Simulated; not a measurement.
# Electron bands of AlN, by element

AlN in the hexagonal space group P6₃mc, a = 3.113 Å and c = 4.981 Å. A PBEsol calculation by the program (a plane-wave cutoff of 420 eV and 12 × 12 × 6 k-points). The size of the dots shows how much of each state lies on each element, as shares of the weight projected on atoms.

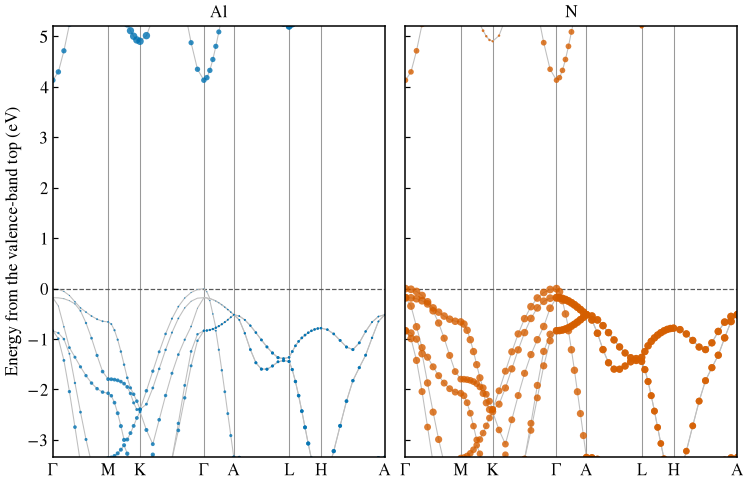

At the valence-band top, at Γ, nearly all of the weight lies on N. At the conduction-band bottom, at Γ, 51 % of the weight lies on N and 49 % on Al. Both band edges lie at Γ on this path. The gap is 4.13 eV and direct on this path, to within 0.01 eV. PBEsol as a rule gives too small a gap, so the measured one is probably larger.

Cost of the run (SCF, bands and DOS, PBEsol, AlN, 4 atoms, k-mesh 12×12×6, cutoff 420 eV, dense mesh 18×18×10): 12 s of wall time on 2 threads of Arm Neoverse V1, shared host.
